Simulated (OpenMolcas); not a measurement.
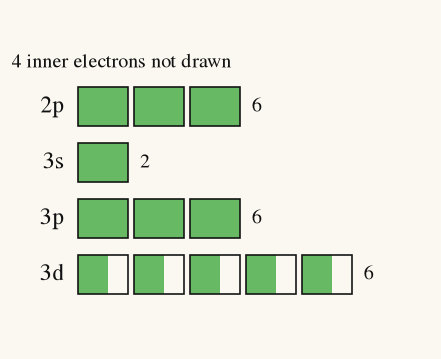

The outer shells of the leading configuration of the lowest level: a box for each of the 2l + 1 orbitals, shaded by the share of the shell that is filled, with the electron count at the right.

## Run report: Ni⁴⁺, multiconfigurational calculation

Ni⁴⁺, among 8 point charges of −0.5 e at 1.73 Å, cube (Oh), whose field is part of the energies. Computed at this level: state-averaged SS-CASPT2, IPEA shift 0.25, imaginary shift 0.1 hartree, closed shells 3s 3p correlated, active space 6 electrons in the shell 3d, basis ANO-RCC-VDZP, DKH2 scalar Hamiltonian, spin-orbit coupling by RASSI with atomic mean-field integrals (OpenMolcas).

Input file:
```
&GATEWAY
Coord
1

Ni 0.0 0.0 0.0
Basis=ANO-RCC-VDZP
Group=XYZ
NoMove
AngMom=0.0 0.0 0.0
AMFI
XField
4 Angstrom 0
0.998816 0.998816 0.998816 -0.500000
0.998816 0.998816 -0.998816 -0.500000
0.998816 -0.998816 0.998816 -0.500000
0.998816 -0.998816 -0.998816 -0.500000
&SEWARD
&RASSCF
FileOrb=start.orb
Symmetry=1
Spin=5
nActEl=6 0 0
Inactive=3 6
Ras2=5 0
CIRoot=5 5 1
SDav=5
CIMx=300
Iter=120 100
PrWF=0.3
OrbListing=Nothing
MaxOrb=0
>>> COPY $Project.JobIph JOB001
&RASSCF
FileOrb=start.orb
Symmetry=1
Spin=3
nActEl=6 0 0
Inactive=3 6
Ras2=5 0
CIRoot=45 45 1
SDav=45
CIMx=300
Iter=120 100
PrWF=0.3
OrbListing=Nothing
MaxOrb=0
>>> COPY $Project.JobIph JOB002
&RASSCF
FileOrb=start.orb
Symmetry=1
Spin=1
nActEl=6 0 0
Inactive=3 6
Ras2=5 0
CIRoot=50 50 1
SDav=50
CIMx=300
Iter=120 100
PrWF=0.3
OrbListing=Nothing
MaxOrb=0
>>> COPY $Project.JobIph JOB003
&RASSI
NrOfJobIphs=3 5 45 50
1 2 3 4 5
1 2 3 4 5 6 7 8 9 10 11 12 13 14 15 16 17 18 19 20 21 22 23 24 25 26 27
28 29 30 31 32 33 34 35 36 37 38 39 40 41 42 43 44 45
1 2 3 4 5 6 7 8 9 10 11 12 13 14 15 16 17 18 19 20 21 22 23 24 25 26 27
28 29 30 31 32 33 34 35 36 37 38 39 40 41 42 43 44 45 46 47 48 49 50
IphNames
JOB001
JOB002
JOB003
EJob
SpinOrbit
DIPRint=1.0
SOCoupling=1000.0
Subsets=2
Property=9
'ANGMOM' 1 'ANGMOM' 2 'ANGMOM' 3 'MLTPL  1' 1 'MLTPL  1' 2 'MLTPL  1' 3
'AMFI' 1 'AMFI' 2 'AMFI' 3
SOProperty=3
'ANGMOM' 1 'ANGMOM' 2 'ANGMOM' 3
>>> COPY JOB001 $Project.JobIph
&CASPT2
Multistate=5 1 2 3 4 5
NoMult
Frozen=2 3
IPEA=0.25
Imaginary=0.1
MaxIter=60
WThr=0.0 0.3 0.05
PrWF=0.5
NoMix
>>> COPY JOB002 $Project.JobIph
&CASPT2
Multistate=45 1 2 3 4 5 6 7 8 9 10 11 12 13 14 15 16 17 18 19 20 21 22
23 24 25 26 27 28 29 30 31 32 33 34 35 36 37 38 39 40 41 42 43 44 45
NoMult
Frozen=2 3
IPEA=0.25
Imaginary=0.1
MaxIter=60
WThr=0.0 0.3 0.05
PrWF=0.5
NoMix
>>> COPY JOB003 $Project.JobIph
&CASPT2
Multistate=50 1 2 3 4 5 6 7 8 9 10 11 12 13 14 15 16 17 18 19 20 21 22
23 24 25 26 27 28 29 30 31 32 33 34 35 36 37 38 39 40 41 42 43 44 45 46
47 48 49 50
NoMult
Frozen=2 3
IPEA=0.25
Imaginary=0.1
MaxIter=60
WThr=0.0 0.3 0.05
PrWF=0.5
NoMix
```

The file start.orb holds starting orbitals from an earlier step. A driver script formed the levels outside the program, from RASSI's spin-orbit matrix and the CASPT2 energies (for multi-state variants, the effective Hamiltonian), averaged over the components of each term or state. The log and the time are those of the CASPT2 step.

Hardware: 1 thread of Intel Xeon @ 2.50GHz (Skylake/Cascade Lake), 16 GiB of memory available, shared host.

Launched with:
```bash
OMP_NUM_THREADS=1 MOLCAS_MEM=1689 MOLCAS_PROJECT=a pymolcas a.inp > a.log  # once for each step of the input, in one work folder
```

Log (extracts):
```
--- CASPT2 ---
Orbital specifications:
      -----------------------

      Symmetry species                           1   2
                                                ag  au
      Frozen orbitals                            2   3
      Inactive orbitals                          1   3
      Active orbitals                            5   0
      Secondary orbitals                         7  13
      Deleted orbitals                           0   0
      Number of basis functions                 15  19
Type of calculation                        SS-CASPT2
      Fock operator                              state-specific
      IPEA shift                                 0.25
      Real shift                                 0.00
      Imaginary shift                            0.10
      The input orbitals will be transformed to quasi-canonical
Reference energy:       -1519.8992670179
      E2 (Non-variational):      -0.2946908862
      Shift correction:          -0.0000515011
      E2 (Variational):          -0.2947423873
      Total energy:           -1520.1940094052
      Residual norm:              0.0000004356
      Reference weight:           0.96510
      Contributions to the CASPT2 correlation energy
      Active & Virtual Only:         -0.0845247432
      One Inactive Excited:          -0.1468694930
      Two Inactive Excited:          -0.0632966500
Reference energy:       -1519.8992670179
      E2 (Non-variational):      -0.2946910833
      Shift correction:          -0.0000515445
      E2 (Variational):          -0.2947426278
      Total energy:           -1520.1940096457
      Residual norm:              0.0000004419
      Reference weight:           0.96510
      Contributions to the CASPT2 correlation energy
      Active & Virtual Only:         -0.0845264284
      One Inactive Excited:          -0.1468681899
      Two Inactive Excited:          -0.0632964650
::    CASPT2 Root  1     Total energy:  -1520.19400941
::    CASPT2 Root  2     Total energy:  -1520.19400965
::    CASPT2 Root  3     Total energy:  -1520.18875812
::    CASPT2 Root  4     Total energy:  -1520.18875858
::    CASPT2 Root  5     Total energy:  -1520.18875858
--- CASPT2 ---
Orbital specifications:
      -----------------------

      Symmetry species                           1   2
                                                ag  au
      Frozen orbitals                            2   3
      Inactive orbitals                          1   3
      Active orbitals                            5   0
      Secondary orbitals                         7  13
      Deleted orbitals                           0   0
      Number of basis functions                 15  19
Type of calculation                        SS-CASPT2
      Fock operator                              state-specific
      IPEA shift                                 0.25
      Real shift                                 0.00
      Imaginary shift                            0.10
      The input orbitals will be transformed to quasi-canonical
Reference energy:       -1519.7669942625
      E2 (Non-variational):      -0.2977396218
      Shift correction:          -0.0000508384
      E2 (Variational):          -0.2977904602
      Total energy:           -1520.0647847227
      Residual norm:              0.0000001608
      Reference weight:           0.96490
      Contributions to the CASPT2 correlation energy
      Active & Virtual Only:         -0.0831809994
      One Inactive Excited:          -0.1573723695
      Two Inactive Excited:          -0.0571862529
Reference energy:       -1519.7669942625
      E2 (Non-variational):      -0.2977417647
      Shift correction:          -0.0000508486
      E2 (Variational):          -0.2977926133
      Total energy:           -1520.0647868758
      Residual norm:              0.0000001607
      Reference weight:           0.96490
      Contributions to the CASPT2 correlation energy
      Active & Virtual Only:         -0.0831797579
      One Inactive Excited:          -0.1573702805
      Two Inactive Excited:          -0.0571917263
::    CASPT2 Root  1     Total energy:  -1520.06478472
::    CASPT2 Root  2     Total energy:  -1520.06478688
::    CASPT2 Root  3     Total energy:  -1520.06473069
::    CASPT2 Root  4     Total energy:  -1520.06446592
::    CASPT2 Root  5     Total energy:  -1520.06446938
::    CASPT2 Root  6     Total energy:  -1520.06173854
::    CASPT2 Root  7     Total energy:  -1520.06176336
::    CASPT2 Root  8     Total energy:  -1520.06176011
::    CASPT2 Root  9     Total energy:  -1520.06109721
::    CASPT2 Root 10     Total energy:  -1520.06112995
::    CASPT2 Root 11     Total energy:  -1520.06112954
::    CASPT2 Root 12     Total energy:  -1520.06723331
::    CASPT2 Root 13     Total energy:  -1520.06714376
::    CASPT2 Root 14     Total energy:  -1520.06715649
::    CASPT2 Root 15     Total energy:  -1520.05639695
::    CASPT2 Root 16     Total energy:  -1520.05527922
::    CASPT2 Root 17     Total energy:  -1520.05523638
::    CASPT2 Root 18     Total energy:  -1520.05491936
::    CASPT2 Root 19     Total energy:  -1520.05109153
::    CASPT2 Root 20     Total energy:  -1520.05121930
::    CASPT2 Root 21     Total energy:  -1520.05108971
::    CASPT2 Root 22     Total energy:  -1520.03610230
::    CASPT2 Root 23     Total energy:  -1520.03430892
::    CASPT2 Root 24     Total energy:  -1520.03426601
::    CASPT2 Root 25     Total energy:  -1520.03433810
::    CASPT2 Root 26     Total energy:  -1520.03348580
::    CASPT2 Root 27     Total energy:  -1520.03359826
::    CASPT2 Root 28     Total energy:  -1520.03028215
::    CASPT2 Root 29     Total energy:  -1520.03026916
::    CASPT2 Root 30     Total energy:  -1520.03027495
--- CASPT2 ---
Orbital specifications:
      -----------------------

      Symmetry species                           1   2
                                                ag  au
      Frozen orbitals                            2   3
      Inactive orbitals                          1   3
      Active orbitals                            5   0
      Secondary orbitals                         7  13
      Deleted orbitals                           0   0
      Number of basis functions                 15  19
Type of calculation                        SS-CASPT2
      Fock operator                              state-specific
      IPEA shift                                 0.25
      Real shift                                 0.00
      Imaginary shift                            0.10
      The input orbitals will be transformed to quasi-canonical
Reference energy:       -1519.7014981058
      E2 (Non-variational):      -0.2980221286
      Shift correction:          -0.0000510436
      E2 (Variational):          -0.2980731722
      Total energy:           -1519.9995712780
      Residual norm:              0.0000001147
      Reference weight:           0.96490
      Contributions to the CASPT2 correlation energy
      Active & Virtual Only:         -0.0824626838
      One Inactive Excited:          -0.1616388685
      Two Inactive Excited:          -0.0539205762
Reference energy:       -1519.7014981058
      E2 (Non-variational):      -0.2981708555
      Shift correction:          -0.0000510346
      E2 (Variational):          -0.2982218900
      Total energy:           -1519.9997199958
      Residual norm:              0.0000001128
      Reference weight:           0.96487
      Contributions to the CASPT2 correlation energy
      Active & Virtual Only:         -0.0824797756
      One Inactive Excited:          -0.1617300649
      Two Inactive Excited:          -0.0539610149
::    CASPT2 Root  1     Total energy:  -1519.99957128
::    CASPT2 Root  2     Total energy:  -1519.99972000
::    CASPT2 Root  3     Total energy:  -1519.99952673
::    CASPT2 Root  4     Total energy:  -1519.99954861
::    CASPT2 Root  5     Total energy:  -1519.99976713
::    CASPT2 Root  6     Total energy:  -1519.99963407
::    CASPT2 Root  7     Total energy:  -1519.99626151
::    CASPT2 Root  8     Total energy:  -1519.99621063
::    CASPT2 Root  9     Total energy:  -1519.99627157
::    CASPT2 Root 10     Total energy:  -1519.99659020
::    CASPT2 Root 11     Total energy:  -1519.99659573
::    CASPT2 Root 12     Total energy:  -1519.99648653
::    CASPT2 Root 13     Total energy:  -1519.99728195
::    CASPT2 Root 14     Total energy:  -1519.99774949
::    CASPT2 Root 15     Total energy:  -1519.99799914
::    CASPT2 Root 16     Total energy:  -1519.99779931
::    CASPT2 Root 17     Total energy:  -1519.99184191
::    CASPT2 Root 18     Total energy:  -1519.99173349
::    CASPT2 Root 19     Total energy:  -1519.98877539
::    CASPT2 Root 20     Total energy:  -1519.98877766
::    CASPT2 Root 21     Total energy:  -1519.98877753
::    CASPT2 Root 22     Total energy:  -1519.98491748
::    CASPT2 Root 23     Total energy:  -1519.96951760
::    CASPT2 Root 24     Total energy:  -1519.96663122
::    CASPT2 Root 25     Total energy:  -1519.96660344
::    CASPT2 Root 26     Total energy:  -1519.96143807
::    CASPT2 Root 27     Total energy:  -1519.96139796
::    CASPT2 Root 28     Total energy:  -1519.96139947
::    CASPT2 Root 29     Total energy:  -1519.91711308
::    CASPT2 Root 30     Total energy:  -1519.91741102
```

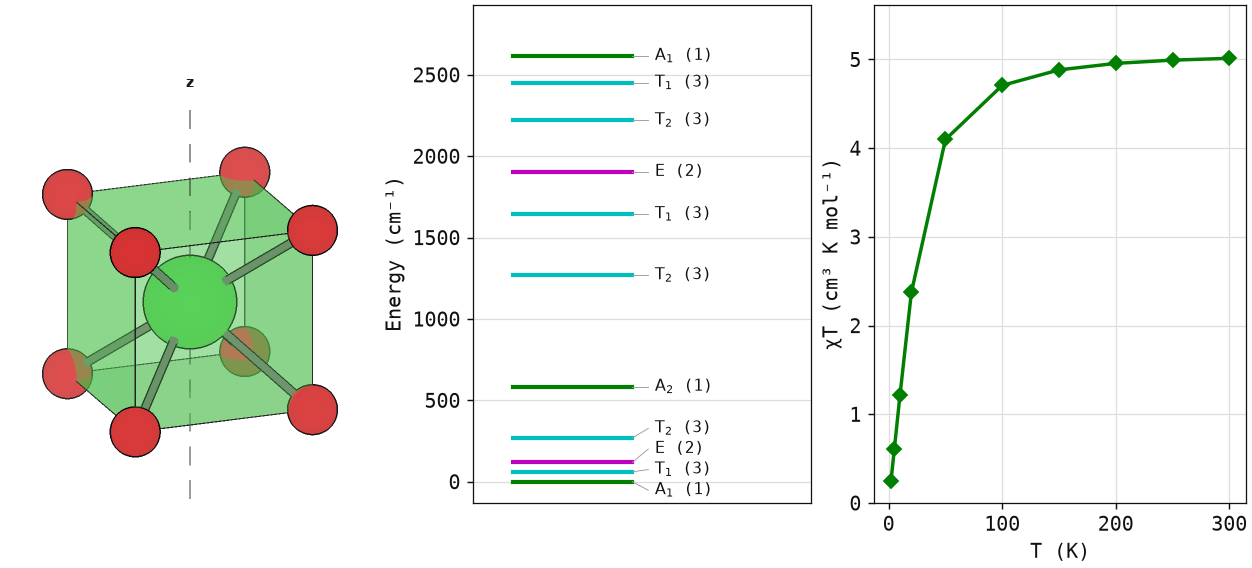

Ni⁴⁺ (3d⁶) among 8 point charges of −0.5 e at 1.73 Å, arranged as: cube (Oh), with its levels and susceptibility. Labels give the representation in O, Td, D4 or D3 as the site allows (double group for half-integer spin) where it could be assigned and, in brackets, the degeneracy; spin-free states, where drawn, share the zero of the spin-orbit levels. Powder susceptibility by Van Vleck's formula. The ground level is A₁, non-degenerate, 100 % from states of spin multiplicity 5. The next level lies at 61 cm⁻¹ (T₁). χT is 0.244 cm³ K mol⁻¹ at 2 K and 5.01 at 300 K, an effective moment of 6.33 μB.

Key numbers:

```
                                 quantity                value
                                  outcome            converged
      energy of the lowest spin-free term  −1520.19401 hartree
    energy of the lowest spin-orbit level  −1520.19690 hartree
                CASPT2 correlation energy      −0.2947 hartree
largest spread among components of a term            94.6 cm⁻¹
                  lowest reference weight                0.956
                                wall time                7.3 s
```

Notes:

The components of ³T1, which symmetry makes degenerate, are split by 95 cm⁻¹ in CASPT2, and those of 9 more by over 50 cm⁻¹. This is an artefact; the levels of such states rest on averages and are uncertain by about as much. To bear in mind: orbital doublet at a regular site, Jahn-Teller distortion not allowed for; point charges lack covalency, field too small at true ligand charges; small active space favours high spin, ground spin may be wrong.
